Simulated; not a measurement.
**C3H5NO: single points with varied inputs**

How do the results and run time of C3H5NO respond when the settings are drawn wide?

Computed with an electronic-structure code, Gaussian basis. Level: the settings change from run to run.

### Step 1. The relaxed structure

An earlier PBE0-D4 in a triple-zeta def2 set relaxation fixed the geometry.

SMILES `OC1=NCC1`, 10 atoms, charge 0, spin multiplicity 1.

Atoms are counted from 1 here; the program's logs count them from 0.

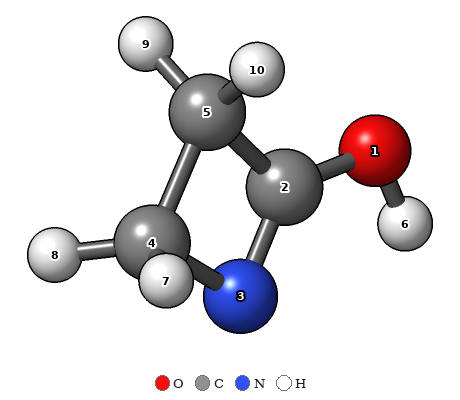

The geometry (oxygen red, carbon grey, nitrogen blue, hydrogen white); atoms are numbered from 1 in the order of the file.

### Step 2. B97M-V/def2-TZVP

Set apart from the defaults: charge -1, multiplicity 2, a point charge of -1.00 e beside it, relativity set to scalar.

in.yaml

```yaml
crystal:
  periodic: [false, false, false]
  atoms:
    - {symbol: O, position_ang: [-1.072995, 1.811395, -0.123093]}
    - {symbol: C, position_ang: [-0.482226, 0.624003, -0.169686]}
    - {symbol: N, position_ang: [-0.691099, -0.350952, -0.968937]}
    - {symbol: C, position_ang: [0.367828, -1.126159, -0.261051]}
    - {symbol: C, position_ang: [0.597568, 0.072326, 0.691798]}
    - {symbol: H, position_ang: [-1.731919, 1.836662, -0.831015]}
    - {symbol: H, position_ang: [1.210582, -1.377548, -0.907748]}
    - {symbol: H, position_ang: [-0.016668, -2.032020, 0.211411]}
    - {symbol: H, position_ang: [0.337634, -0.081499, 1.739967]}
    - {symbol: H, position_ang: [1.564294, 0.572692, 0.621354]}
basis:
  gaussian: {orbitals: def2-TZVP, point_charges: [{charge: -1.00, position_ang: [5.898, 0.462, 0.283]}]}
total_charge: -1
magnetization: {spin_polarized: true, initial_magnetization: 1}
hamiltonian: {xc: {name: B97M-V}, pseudopotentials: {relativity: scalar}}
output: {forces: true}
```

Command:

```console
$ dft run in.yaml --threads 4 --pin off --events-out ev --progress --plain --max-ram 10444MiB
```

Standard output, shortened:

```text
Functional definition: B97M-V
  name "B97M-V"
  cite "Mardirossian & Head-Gordon, J. Chem. Phys. 142, 074111 (2015) doi:10.1063/1.4907719"
  cite "Becke, J. Chem. Phys. 107, 8554 (1997) doi:10.1063/1.475007"
  cite "Vydrov & Van Voorhis, J. Chem. Phys. 133, 244103 (2010) doi:10.1063/1.3521275"
  # Of w^i u^j: cxij and so on, Table III.
[...]
  gx(w, u) = cx00 + cx01*u + cx02*u^2 + (cx10 + cx11*u)*w
  gss(w, u) = css00 + css02*u^2 + css10*w + (css32*w^3 + css42*w^4)*u^2
  gos(w, u) = cos00 + cos01*u + cos03*u^3 + cos10*w + cos32*w^3*u^2
[...]
      + integral(e_c_pw_mod_opposite_spin*gos(b97_w_opposite, b97_u_opposite)) + vv10(b, c)
1066 factors; their error is unknown
[...]
mean field -6728.95219485 eV, -247.2844321130 hartree, gradient 1.6e-6 eV, S^2 0.750645; 8 other end points of the search recorded, 0 dependent functions left out
[...]
reference -6728.95225608 eV, -247.2844343633 hartree; 20, 19 occupied and 165, 166 virtual orbitals, 1066 factors
Total energy: -6728.95225608 eV, -247.2844343633 hartree
Relativity: scalar
Atom 0 at    -1.072995     1.811395    -0.123093 Å, force     1.900688    -0.522368     1.816443 eV/Å
Atom 1 at    -0.482226     0.624003    -0.169686 Å, force     0.376930     1.298261     0.207432 eV/Å
Atom 2 at    -0.691099    -0.350952    -0.968937 Å, force    -0.196103    -0.946052    -0.292270 eV/Å
Atom 3 at     0.367828    -1.126159    -0.261051 Å, force     0.110044     0.140509    -0.067927 eV/Å
Atom 4 at     0.597568     0.072326     0.691798 Å, force     0.121342    -0.049115    -0.709840 eV/Å
Atom 5 at    -1.731919     1.836662    -0.831015 Å, force    -2.101824     0.375273    -1.750267 eV/Å
Atom 6 at     1.210582    -1.377548    -0.907748 Å, force     0.018805     0.015377     0.073197 eV/Å
Atom 7 at    -0.016668    -2.032020     0.211411 Å, force    -0.012587    -0.055843     0.114935 eV/Å
Atom 8 at     0.337634    -0.081499     1.739967 Å, force    -0.314718    -0.202878     0.579545 eV/Å
Atom 9 at     1.564294     0.572692     0.621354 Å, force    -0.145911    -0.052491     0.018967 eV/Å
Dipole moment:     1.026110    -0.536108     0.227013 e Å
```

Wall time 13 s (4 threads of Intel Xeon Platinum 8375C at 2.90GHz, shared host); peak memory 0.67 GiB.

Largest force 2.761 eV/Å, ⟨S²⟩ 0.751.

### Step 3. HF/cc-pVTZ-DK

This run has density fitting with def2-universal-jkfit, a point charge of -1.00 e beside it.

in.yaml, as its differences from that of step 2:

```diff
@@ -14,6 +14,4 @@
 basis:
-  gaussian: {orbitals: def2-TZVP, point_charges: [{charge: -1.00, position_ang: [5.898, 0.462, 0.283]}]}
-total_charge: -1
-magnetization: {spin_polarized: true, initial_magnetization: 1}
-hamiltonian: {xc: {name: B97M-V}, pseudopotentials: {relativity: scalar}}
+  gaussian: {orbitals: cc-pVTZ-DK, fitting: {mean_field: def2-universal-jkfit}, point_charges: [{charge: -1.00, position_ang: [4.158, 0.731, 0.681]}]}
+hamiltonian: {xc: {name: HF}}
 output: {forces: true}
```

Launched as before.

Standard output, shortened:

```text
Functional definition: HF
  name "HF"
  cite "Fock, Z. Phys. 61, 126 (1930) doi:10.1007/BF01340294"
  parent pbe
[...]
469 factors; integrals over basis functions are off by at most 9.2e-1 eV
[...]
mean field -6694.31970968 eV, -246.0117117580 hartree, gradient 2.0e-5 eV, S^2 0.000000; 0 other end points of the search recorded, 0 dependent functions left out
[...]
reference -6694.31970968 eV, -246.0117117580 hartree; 19, 19 occupied and 201, 201 virtual orbitals, 469 factors
Total energy: -6694.31970968 eV, -246.0117117580 hartree
Relativity: scalar
Atom 0 at    -1.072995     1.811395    -0.123093 Å, force    -0.881228    -0.270402    -1.042253 eV/Å
Atom 1 at    -0.482226     0.624003    -0.169686 Å, force    -0.267836    -0.912789    -0.688328 eV/Å
Atom 2 at    -0.691099    -0.350952    -0.968937 Å, force     0.202110     1.178912     0.974888 eV/Å
Atom 3 at     0.367828    -1.126159    -0.261051 Å, force     0.160365    -0.312427    -0.152135 eV/Å
Atom 4 at     0.597568     0.072326     0.691798 Å, force     0.414407     0.173049     0.131201 eV/Å
Atom 5 at    -1.731919     1.836662    -0.831015 Å, force     0.859305     0.013250     0.889981 eV/Å
Atom 6 at     1.210582    -1.377548    -0.907748 Å, force    -0.273162     0.125560     0.308061 eV/Å
Atom 7 at    -0.016668    -2.032020     0.211411 Å, force     0.091990     0.230026    -0.146289 eV/Å
Atom 8 at     0.337634    -0.081499     1.739967 Å, force     0.032376     0.046501    -0.322050 eV/Å
Atom 9 at     1.564294     0.572692     0.621354 Å, force    -0.007940    -0.238522     0.052704 eV/Å
Dipole moment:     0.458407     0.123713     0.288591 e Å
```

Run time: 0.9 s. Hardware: 4 threads of Intel Xeon Platinum 8375C at 2.90GHz, shared host; peak memory 0.31 GiB.

Largest force 1.543 eV/Å, dipole 2.67 D.

### Step 4. r2SCAN50/def2-mTZVPP

Options: D3(BJ) dispersion.

in.yaml, as its differences from that of step 3:

```diff
@@ -14,4 +14,4 @@
 basis:
-  gaussian: {orbitals: cc-pVTZ-DK, fitting: {mean_field: def2-universal-jkfit}, point_charges: [{charge: -1.00, position_ang: [4.158, 0.731, 0.681]}]}
-hamiltonian: {xc: {name: HF}}
+  gaussian: {orbitals: def2-mTZVPP}
+hamiltonian: {xc: {name: r2SCAN50}, dispersion: d3bj}
 output: {forces: true}
```

Same command.

Standard output, shortened:

```text
Warning: the engine holds no damping parameters fitted to this dispersion correction and functional, so the run takes those fitted to r2scan50 beside the three-body term, which d3bj leaves out (hamiltonian.dispersion, under Limitations)
Functional definition: r2SCAN50
  name "r2SCAN50"
  cite "Bursch, Neugebauer, Ehlert & Grimme, J. Chem. Phys. 156, 134105 (2022) doi:10.1063/5.0086040"
  cite "Furness, Kaplan, Ning, Perdew & Sun, J. Phys. Chem. Lett. 11, 8208 (2020) doi:10.1021/acs.jpclett.0c02405"
  cite "Furness, Kaplan, Ning, Perdew & Sun, J. Phys. Chem. Lett. 11, 9248 (2020) doi:10.1021/acs.jpclett.0c03077"
  parent r2scan
[...]
1199 factors; integrals over basis functions are off by at most 1.1e-3 eV
[...]
mean field -6725.22065382 eV, -247.1473005097 hartree, gradient 2.9e-5 eV, S^2 0.000000; 0 other end points of the search recorded, 0 dependent functions left out
[...]
reference -6725.22065851 eV, -247.1473006818 hartree; 19, 19 occupied and 111, 111 virtual orbitals, 1199 factors
Total energy: -6725.27839269 eV, -247.1494223741 hartree
Atom 0 at    -1.072995     1.811395    -0.123093 Å, force    -0.193814    -0.494371    -0.501900 eV/Å
Atom 1 at    -0.482226     0.624003    -0.169686 Å, force    -0.178705    -0.433432    -0.449334 eV/Å
Atom 2 at    -0.691099    -0.350952    -0.968937 Å, force     0.392218     0.644265     0.806965 eV/Å
Atom 3 at     0.367828    -1.126159    -0.261051 Å, force    -0.056125    -0.009674    -0.067234 eV/Å
Atom 4 at     0.597568     0.072326     0.691798 Å, force    -0.006948     0.019691     0.003663 eV/Å
Atom 5 at    -1.731919     1.836662    -0.831015 Å, force     0.422961    -0.004663     0.461268 eV/Å
Atom 6 at     1.210582    -1.377548    -0.907748 Å, force    -0.238744     0.096763     0.170829 eV/Å
Atom 7 at    -0.016668    -2.032020     0.211411 Å, force     0.085255     0.269473    -0.124870 eV/Å
Atom 8 at     0.337634    -0.081499     1.739967 Å, force     0.039799     0.037487    -0.289095 eV/Å
Atom 9 at     1.564294     0.572692     0.621354 Å, force    -0.265898    -0.125540    -0.010291 eV/Å
Dipole moment:     0.169642     0.053180     0.217102 e Å
```

It took 1.9 s on 4 threads of Intel Xeon Platinum 8375C at 2.90GHz, shared host; peak memory 0.3 GiB.

Largest force 1.105 eV/Å, dipole 1.35 D.

### Step 5. B97M-V/def2-SVP

This run has atoms shaken by 0.03 Å.

in.yaml

```yaml
crystal:
  periodic: [false, false, false]
  atoms:
    - {symbol: O, position_ang: [-1.077845, 1.819149, -0.109633]}
    - {symbol: C, position_ang: [-0.498724, 0.558090, -0.160756]}
    - {symbol: N, position_ang: [-0.704739, -0.384872, -1.013448]}
    - {symbol: C, position_ang: [0.409591, -1.092265, -0.270504]}
    - {symbol: C, position_ang: [0.632904, 0.096929, 0.702452]}
    - {symbol: H, position_ang: [-1.721280, 1.789018, -0.783425]}
    - {symbol: H, position_ang: [1.178381, -1.435678, -0.857309]}
    - {symbol: H, position_ang: [0.012412, -2.042029, 0.226522]}
    - {symbol: H, position_ang: [0.291003, -0.101282, 1.743442]}
    - {symbol: H, position_ang: [1.547520, 0.519343, 0.622580]}
basis:
  gaussian: {orbitals: def2-SVP}
hamiltonian: {xc: {name: B97M-V}}
output: {forces: true}
```

The command is unchanged.

Standard output, shortened:

```text
Functional definition: B97M-V
  name "B97M-V"
  cite "Mardirossian & Head-Gordon, J. Chem. Phys. 142, 074111 (2015) doi:10.1063/1.4907719"
  cite "Becke, J. Chem. Phys. 107, 8554 (1997) doi:10.1063/1.475007"
  cite "Vydrov & Van Voorhis, J. Chem. Phys. 133, 244103 (2010) doi:10.1063/1.3521275"
  # Of w^i u^j: cxij and so on, Table III.
[...]
  gx(w, u) = cx00 + cx01*u + cx02*u^2 + (cx10 + cx11*u)*w
  gss(w, u) = css00 + css02*u^2 + css10*w + (css32*w^3 + css42*w^4)*u^2
  gos(w, u) = cos00 + cos01*u + cos03*u^3 + cos10*w + cos32*w^3*u^2
[...]
      + integral(e_c_pw_mod_opposite_spin*gos(b97_w_opposite, b97_u_opposite)) + vv10(b, c)
1079 factors; their error is unknown
[...]
mean field -6721.65653035 eV, -247.0163213879 hartree, gradient 2.7e-5 eV, S^2 0.000000; 0 other end points of the search recorded, 0 dependent functions left out
[...]
Atom 0 at    -1.077845     1.819149    -0.109633 Å, force     1.881239    -2.167036     1.273272 eV/Å
Atom 1 at    -0.498724     0.558090    -0.160756 Å, force    -0.198916     2.720281    -0.497107 eV/Å
Atom 2 at    -0.704739    -0.384872    -1.013448 Å, force     1.119201     0.453566     1.571582 eV/Å
Atom 3 at     0.409591    -1.092265    -0.270504 Å, force    -3.150861    -1.441446     2.148533 eV/Å
Atom 4 at     0.632904     0.096929     0.702452 Å, force    -4.498837    -2.567594    -0.263741 eV/Å
Atom 5 at    -1.721280     1.789018    -0.783425 Å, force    -1.494055     0.210924    -1.459239 eV/Å
Atom 6 at     1.178381    -1.435678    -0.857309 Å, force     2.351253    -0.400211    -1.844534 eV/Å
Atom 7 at     0.012412    -2.042029     0.226522 Å, force     0.345342     1.091155    -0.364768 eV/Å
Atom 8 at     0.291003    -0.101282     1.743442 Å, force     0.561323     0.155966    -0.456391 eV/Å
Atom 9 at     1.547520     0.519343     0.622580 Å, force     3.084310     1.944396    -0.107607 eV/Å
Dipole moment:     0.179090     0.011011     0.195141 e Å
```

It took 2.3 s on 4 threads of Intel Xeon Platinum 8375C at 2.90GHz, shared host.

Largest force 5.187 eV/Å, dipole 1.27 D.

(Part 1 of 2 ends here.)
